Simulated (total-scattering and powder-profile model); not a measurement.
# How small crystallites broaden the lines of BaFe₂S₃

BaFe₂S₃, orthorhombic, space group Cmcm (No. 63); a = 8.784 Å, b = 11.219 Å and c = 5.286 Å. The lines were simulated for Cu Kα₁ radiation with everything equal but the crystallites: large ones, ones of 50 nm and 8 nm, and ones with a microstrain of 0.4 %. The left panel shows the shape that the simulation gives one line, without its neighbours; the right one shows the widths of all lines.

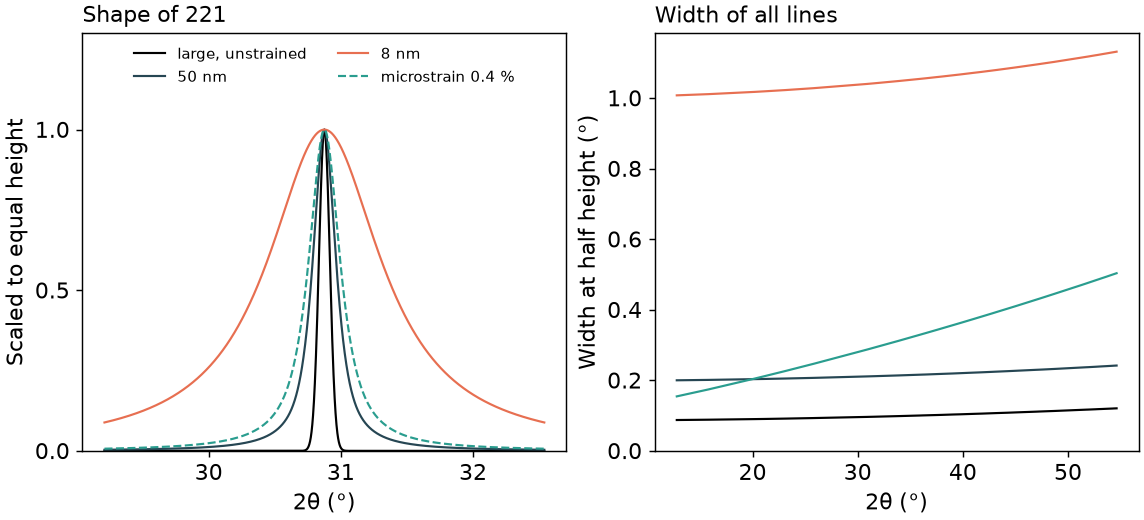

(221) at 30.9° is 0.096° wide for large, unstrained crystallites, which is the instrument's share, and 1.040° for crystallites of 8 nm. Scherrer's formula D = 0.9λ/(β cos θ), with the difference of 0.944° as β, gives 8.7 nm against the 8 nm put in; the two widths don't simply add, since the instrument's part is Gaussian and that of the size Lorentzian. Microstrain, a spread of the lattice constants, broadens lines by 4ε tan θ and so acts most at high angles (0.154° to 0.503° wide over this range at 0.4 %), while the size broadens them by 1/cos θ, nearly evenly at low angles. That difference tells the two apart.
